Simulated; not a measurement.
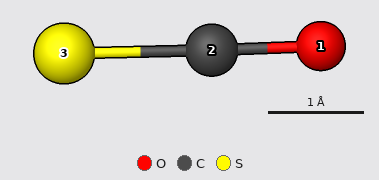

Figure 1. The structure (ball-and-stick view, seen at a tilt; atoms are numbered from 1 in the order of the input). Bond lengths as drawn: C–O 1.15 Å and C–S 1.56 Å.

## Single-point calculation of COS

System: COS.
Method: RKS r2SCAN-D4/def2-TZVPPD.

The input adds 3 ghost centres (basis functions without nuclei or electrons, not drawn) at the places of a partner molecule, so the energy is that in the basis of the pair. The geometry: rigid move from PBE0-D4/def2-TZVP.

The input
```yaml
crystal:
  periodic: [false, false, false]
  atoms:
    - {symbol: O, position_ang: [-0.707989, 0.990714, 2.996801]}
    - {symbol: C, position_ang: [0.035650, 0.118056, 3.102444]}
    - {symbol: S, position_ang: [1.039890, -1.061519, 3.269953]}
basis:
  gaussian:
    orbitals: "def2-TZVPPD.json"
    ghost_atoms:
      - {symbol: C, position_ang: [-0.087440, -0.013353, -2.213676]}
      - {symbol: N, position_ang: [-0.012124, 0.089607, -1.075581]}
      - {symbol: H, position_ang: [-0.157983, -0.109364, -3.275827]}
hamiltonian: {xc: r2scan, dispersion: d4}
```

Run on 4 threads of Intel Xeon @ 2.50GHz, 63 GiB of memory available, shared host.

Launch command:
```bash
dft run in.yaml --threads 4 --pin off --events-out ev --progress --plain --max-ram 9574MiB
```

The program's output
```
Functional definition: r2SCAN
  name "r2SCAN"
  cite "Furness, Kaplan, Ning, Perdew & Sun, J. Phys. Chem. Lett. 11, 8208 (2020) doi:10.1021/acs.jpclett.0c02405"
  cite "Furness, Kaplan, Ning, Perdew & Sun, J. Phys. Chem. Lett. 11, 9248 (2020) doi:10.1021/acs.jpclett.0c03077"
  parent r2scan
  parameter k0 = 0.174
  parameter k1 = 0.065
  parameter a1 = 4.9479
  exchange = r2scan_x(k0 = k0, k1 = k1, a1 = a1)
  correlation = r2scan_c
1061 factors; their error is unknown
mean field evaluation 1: about -13913.6779 eV, gradient 5.3e1 eV
mean field evaluation 2: about -13877.8462 eV, gradient 1.3e2 eV
mean field evaluation 4: about -13918.5136 eV, gradient 1.8e1 eV
mean field evaluation 8: about -13919.2279 eV, gradient 1.6e-1 eV
mean field evaluation 16: about -13919.2176 eV, gradient 5.4e-5 eV
mean field -13919.21755523 eV, -511.5218103701 hartree, gradient 5.4e-5 eV, S^2 0.000000; 0 other end points of the search recorded, 0 dependent functions left out
reference -13919.21757288 eV, -511.5218110188 hartree; 15, 15 occupied and 204, 204 virtual orbitals, 1061 factors
Total energy: -13919.22773969 eV, -511.5221846422 hartree
```

Results in brief

| quantity | value |
| --- | --- |
| outcome | converged |
| total energy | −13919.2277 eV |
| mean-field energy | −13919.2176 eV |
| dispersion energy | −0.0102 eV |
| SCF solution under orbital rotations | stable |
| wall time | 3.2 s (CPU time 9.8 s) |
| peak memory | 0.44 GiB |
